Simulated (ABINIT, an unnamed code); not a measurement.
# SiC (F-43m): one start, several treatments of the self-energy

How much does the gap of SiC (F-43m) depend on the approximation to the self-energy?

Program: ABINIT 10.8.3. Level of theory: PBE and many-body steps on it, plane waves. Results are calculated unless marked as measured.

**Experimental background.**

- Gap 2.39 eV: band gap at cryogenic temperature; bulk crystal (literature value) (quoted in “Silicon carbide diodes for neutron detection”, 2020, arxiv:2009.14696).

- Gap 2.4 eV: Tauc optical (indirect) gap of annealed polycrystalline 3C-SiC; UV-VIS spectroscopic ellipsometry, Tauc analysis; film (CVD ultrathin polycrystalline film, annealed, about 5 nm grains) (“On-Demand CMOS-Compatible Fabrication of Ultrathin Self-Aligned SiC Nanowire Arrays”, 2018, pmc:6267454).

This is a report of a sequence of runs, with most program output left out.

**1. Starting point**

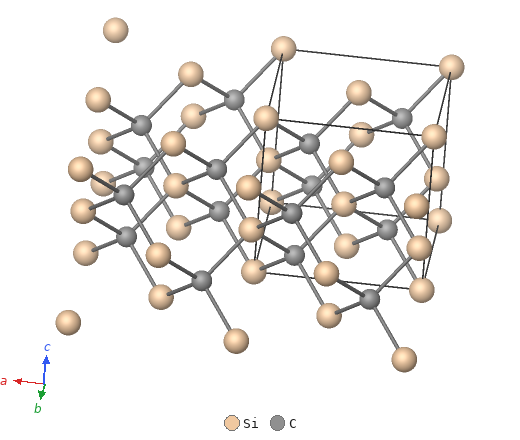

The cell as given, from a free direction (silicon light orange, carbon grey). 2×2×1 cells are drawn. This picture shows the conventional cell, with its axes. Bonds to atoms that aren't drawn are left out. Some periodic images of atoms are drawn too.

The cell and positions come from the Crystallography Open Database and are kept as given unless a step says otherwise.

**2. Empty states on the mesh, 8×8×8 mesh, 387 bands**

This step: ABINIT 10.8.3; DFT, PBE, plane waves, norm-conserving pseudopotentials.

The sums over transitions need many empty states on a uniform mesh; this step solves for them.

run.abi

```
acell 3*1.0 Angstrom
rprim 
  -0.000000000000 2.179000000000 2.179000000000
  2.179000000000 0.000000000000 2.179000000000
  2.179000000000 2.179000000000 -0.000000000000
ntypat 2
znucl 14 6
natom 2
typat 1 2
xred 
  0.000000000000 0.000000000000 0.000000000000
  0.250000000000 0.250000000000 0.250000000000
pp_dirpath "pseudos"
pseudos "Si.upf, C.upf"
ecut 37
ngkpt 8 8 8
nshiftk 1
shiftk 0 0 0
kptopt 1
chksymbreak 0
irdden 1
istwfk *1
nband 387
prtvol 0
optdriver 6
gwr_task "HDIAGO"
paral_kgb 0
occopt 1
indata_prefix "in"
outdata_prefix "out"
tmpdata_prefix "tmp"
```

Started as:

```console
> OMP_NUM_THREADS=1 mpirun -n 8 abinit run.abi > log
```

Run time: 13 s. Hardware: 8 MPI ranks of Intel Xeon at 2.80GHz (Skylake/Cascade Lake), shared host; peak memory 1.4 GiB; 1.8 min of CPU time.

Numbers from this step:

```yaml
gap: 1.361 eV
k_of_the_valence_top: 0, 0, 0
k_of_the_conduction_bottom: 0.5, 0.5, 0
least_direct_gap: 4.553 eV
k_points_computed: 29
lowest_point_of_the_top_converged_band_above_the_valence_top: 377.4434 eV
```

On this mesh the gap is 1.361 eV.

The density comes from a self-consistent run that is not shown.

**3. Screening, 8×8×8 mesh, 157 bands, screening to 283 eV**

The RPA dielectric matrix is built and inverted for each q.

This step: RPA screening on PBE, plane waves, norm-conserving pseudopotentials.

run.abi, as its differences from that of step 2:

```diff
@@ -20,10 +20,11 @@
 chksymbreak 0
-irdden 1
 istwfk *1
-nband 387
-prtvol 0
-optdriver 6
-gwr_task "HDIAGO"
-paral_kgb 0
 occopt 1
+irdwfk 1
+optdriver 3
+nband 157
+ecuteps 10.4
+inclvkb 2
+awtr 1
+symchi 1
 indata_prefix "in"
```

Elapsed: 2.9 min, on 8 MPI ranks; peak memory 2.6 GiB.

Numbers from this step:

```yaml
eps_infinity_with_local_fields_on_this_mesh_along_the_program_s_q_direction: 6.671
the_same_without_local_fields: 7.311
plasma_frequency: 23.09 eV
plane_waves_in_the_screening_matrix: 229
```

Local fields lower ε∞ by 9 %.

**4. G0W0, Godby-Needs plasmon pole**

The self-energy is evaluated for the states that the input lists, and the levels follow from it, in one-shot runs by the linearised quasiparticle equation.

This step: G0W0 on PBE, plane waves, norm-conserving pseudopotentials.

run.abi, as its differences from that of step 3:

```diff
@@ -23,8 +23,17 @@
 irdwfk 1
-optdriver 3
+optdriver 4
 nband 157
+gwcalctyp 0
+ecutsigx 37
+symsigma 1
+nkptgw 2
+kptgw 
+  0.0000000000 0.0000000000 0.0000000000
+  0.5000000000 0.5000000000 0.0000000000
+bdgw 
+  2 8
+  3 6
 ecuteps 10.4
-inclvkb 2
-awtr 1
-symchi 1
+irdscr 1
+ppmodel 1
 indata_prefix "in"
```

Run time: 25 s. Hardware: 8 MPI ranks; peak memory 2.7 GiB.

This step gave:

| Property | Result |
| --- | --- |
| G0W0 gap on the points computed | 2.132 eV |
| starting gap on the mesh | 1.361 eV |
| k of the valence top | 0, 0, 0 |
| k of the conduction bottom | 0.5, 0.5, 0 |
| Z at the valence top | 0.792 |
| Z at the conduction bottom | 0.82 |
| least direct G0W0 gap on the computed points | 5.61 eV |

The gap on the mesh goes from 1.36 eV to 2.13 eV, a correction of +0.77 eV.

**5. G0W0, von der Linden-Horsch plasmon pole**

run.abi, as its differences from that of step 4:

```diff
@@ -37,3 +37,3 @@
 irdscr 1
-ppmodel 1
+ppmodel 3
 indata_prefix "in"
```

Run time: 12 s. Hardware: 8 MPI ranks; peak memory 2.4 GiB; 96 s of CPU time.

This step gave:

* G0W0 gap on the points computed: 2.12 eV
* starting gap on the mesh: 1.361 eV
* k of the valence top: 0, 0, 0
* k of the conduction bottom: 0.5, 0.5, 0
* Z at the valence top: 0.819
* Z at the conduction bottom: 0.846
* least direct G0W0 gap on the computed points: 5.674 eV

Against G0W0 in ABINIT (8×8×8 mesh, 157 bands, screening to 283 eV, Godby-Needs plasmon pole), the gap moves by −0.012 eV.

**6. G0W0, Engel-Farid plasmon pole**

run.abi, as its differences from that of step 5:

```diff
@@ -37,3 +37,3 @@
 irdscr 1
-ppmodel 3
+ppmodel 4
 indata_prefix "in"
```

Elapsed: 12 s, on 8 MPI ranks; peak memory 2.4 GiB.

Numbers from this step:

```yaml
g0w0_gap_on_the_points_computed: 2.292 eV
starting_gap_on_the_mesh: 1.361 eV
k_of_the_valence_top: 0, 0, 0
k_of_the_conduction_bottom: 0.5, 0.5, 0
least_direct_g0w0_gap_on_the_computed_points: 5.755 eV
```

Against G0W0 in ABINIT (8×8×8 mesh, 157 bands, screening to 283 eV, Godby-Needs plasmon pole), the gap moves by +0.160 eV.

**7. One-shot Hartree-Fock**

This step: one-shot Hartree-Fock on PBE, plane waves, norm-conserving pseudopotentials.

run.abi, as its differences from that of step 6:

```diff
@@ -24,4 +24,4 @@
 optdriver 4
-nband 157
-gwcalctyp 0
+nband 8
+gwcalctyp 5
 ecutsigx 37
@@ -35,5 +35,4 @@
   3 6
-ecuteps 10.4
-irdscr 1
-ppmodel 4
+ixc_sigma 40
+fftgw 31
 indata_prefix "in"
```

Started as:

```console
> OMP_NUM_THREADS=2 mpirun -n 4 abinit run.abi > log
```

The job ended after 2.9 s (4 MPI ranks; peak memory 0.16 GiB).

This step gave:

| Item | Value |
| --- | --- |
| quasiparticle gap on the points computed | 8.056 eV |
| starting gap on the mesh | 1.361 eV |
| k of the valence top | 0, 0, 0 |
| k of the conduction bottom | 0.5, 0.5, 0 |
| least direct quasiparticle gap on the computed points | 12.47 eV |

Against G0W0 in ABINIT (8×8×8 mesh, 157 bands, screening to 283 eV, Godby-Needs plasmon pole), the gap moves by +5.924 eV.

**8. Screening, 8×8×8 mesh, 157 bands, screening to 283 eV**

This step: RPA screening on PBE, plane waves, norm-conserving pseudopotentials.

run.abi, as its differences from that of step 7:

```diff
@@ -23,16 +23,14 @@
 irdwfk 1
-optdriver 4
-nband 8
-gwcalctyp 5
-ecutsigx 37
-symsigma 1
-nkptgw 2
-kptgw 
-  0.0000000000 0.0000000000 0.0000000000
-  0.5000000000 0.5000000000 0.0000000000
-bdgw 
-  2 8
-  3 6
-ixc_sigma 40
-fftgw 31
+optdriver 3
+nband 157
+ecuteps 10.4
+inclvkb 2
+awtr 1
+symchi 1
+gwcalctyp 2
+nfreqre 16
+freqremax 40 eV
+nfreqim 8
+spmeth 1
+nomegasf 120
 indata_prefix "in"
```

Started as:

```console
> OMP_NUM_THREADS=1 mpirun -n 8 abinit run.abi > log
```

Wall time 7.9 min (8 MPI ranks); peak memory 3 GiB; 63 min of CPU time.

This step gave:

```yaml
eps_infinity_with_local_fields_on_this_mesh_along_the_program_s_q_direction: 6.804
the_same_without_local_fields: 7.465
plasma_frequency: 23.09 eV
plane_waves_in_the_screening_matrix: 229
```

**9. G0W0, contour deformation**

This step: G0W0 on PBE, plane waves, norm-conserving pseudopotentials.

run.abi, as its differences from that of step 8:

```diff
@@ -23,14 +23,17 @@
 irdwfk 1
-optdriver 3
+optdriver 4
 nband 157
+gwcalctyp 2
+ecutsigx 37
+symsigma 1
+nkptgw 2
+kptgw 
+  0.0000000000 0.0000000000 0.0000000000
+  0.5000000000 0.5000000000 0.0000000000
+bdgw 
+  2 8
+  3 6
 ecuteps 10.4
-inclvkb 2
-awtr 1
-symchi 1
-gwcalctyp 2
-nfreqre 16
-freqremax 40 eV
-nfreqim 8
-spmeth 1
-nomegasf 120
+irdscr 1
+gwmem 01
 indata_prefix "in"
```

Elapsed: 26 s, on 8 MPI ranks; peak memory 2.1 GiB.

Numbers from this step:

| Item | Value |
| --- | --- |
| G0W0 gap on the points computed | 2.197 eV |
| starting gap on the mesh | 1.361 eV |
| k of the valence top | 0, 0, 0 |
| k of the conduction bottom | 0.5, 0.5, 0 |
| least direct G0W0 gap on the computed points | 5.611 eV |

Against G0W0 in ABINIT (8×8×8 mesh, 157 bands, screening to 283 eV, Godby-Needs plasmon pole), the gap moves by +0.065 eV.

**10. The runs together**

Times are wall times on the hardware named with each run, good to a factor of about two. A run's time includes the screening step that it read.

| run | mesh | bands | screening cutoff (eV) | DFT gap (eV) | gap on the mesh (eV) | direct (eV) | ε∞ used | time |
| --- | --- | --- | --- | --- | --- | --- | --- | --- |
| G0W0, Godby-Needs plasmon pole | 8×8×8 | 157 | 283 | 1.361 | 2.132 | 5.610 | 6.67 | 3.3 min |
| G0W0, von der Linden-Horsch plasmon pole | 8×8×8 | 157 | 283 | 1.361 | 2.120 | 5.674 | 6.67 | 3.1 min |
| G0W0, Engel-Farid plasmon pole | 8×8×8 | 157 | 283 | 1.361 | 2.292 | 5.755 | 6.67 | 3.1 min |
| one-shot Hartree-Fock | 8×8×8 | - | - | 1.361 | 8.056 | 12.471 | - | 2.9 s |
| G0W0, contour deformation | 8×8×8 | 157 | 283 | 1.361 | 2.197 | 5.611 | 6.80 | 8.3 min |

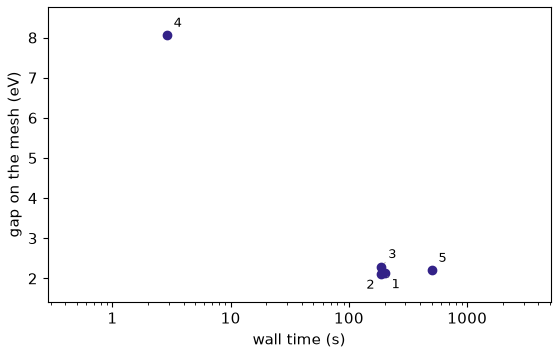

Result against wall time. Points are numbered: 1 G0W0, Godby-Needs plasmon ; 2 G0W0, von der Linden-Horsc; 3 G0W0, Engel-Farid plasmon ; 4 one-shot Hartree-Fock; 5 G0W0, contour deformation.

**11. Summary of results**

| Item | Value |
| --- | --- |
| G0W0, Godby-Needs plasmon pole | 2.132 eV |
| G0W0, von der Linden-Horsch plasmon pole | 2.120 eV |
| G0W0, Engel-Farid plasmon pole | 2.292 eV |
| one-shot Hartree-Fock | 8.056 eV |
| G0W0, contour deformation | 2.197 eV |
| known limits | not at the basis limit |

What this shows: G0W0, von der Linden-Horsch plasmon pole: −0.012 eV against G0W0, Godby-Needs plasmon pole. G0W0, Engel-Farid plasmon pole: +0.160 eV against G0W0, Godby-Needs plasmon pole. One-shot Hartree-Fock: +5.924 eV against G0W0, Godby-Needs plasmon pole. G0W0, contour deformation: +0.065 eV against G0W0, Godby-Needs plasmon pole. Bare exchange alone opens the gap to 8.06 eV; against G0W0, correlation takes back 5.92 eV. Against experiment, by G0W0, Godby-Needs plasmon pole: the gap of 2.13 eV lies −0.26 eV from the measured 2.39 eV (kind not stated, quoted 2020); the gap of 2.13 eV lies −0.27 eV from the measured 2.4 eV (indirect, 2018). These are gaps on the mesh, at modest bands and cutoff. The calculation has static nuclei and no excitons; a measured gap holds zero-point and thermal motion, which mostly lowers it. Bands and cutoff are finite, so the gap is not at the basis limit. The miss can reach some tenths of an eV and take either sign; the mesh is an error of its own. In the G0W0 runs levels were corrected at 2 k points alone, so a gap called «on the mesh» is the least over those, and an edge elsewhere would be missed.

[Paths, hosts, dates, memory and timing lines, banners, echoed tables and standing remarks are left out of the program output.]

[Logs are printed without paths, hosts, clocks, repeated set-up lines and the standing remarks that a program may print on its own settings, such as how far it seeks lower states.]

[Runs of the session that timed out or met a known fault of the program may be left out.]

[Hosts, paths, dates, database ids (printed as entryN), source tags and the programs' standing remarks are cut or masked in the printed files.]

[G0W0 gaps are taken among the corrected bands and points alone; a level outside them can change the order at an edge.]

[Where the unnamed code stands beside ABINIT at settings called matched, ABINIT's density can come from a denser mesh and the files from another edition; pairs whose starting gaps differed by over 0.03 eV were left out, so agreement reads better than it is.]
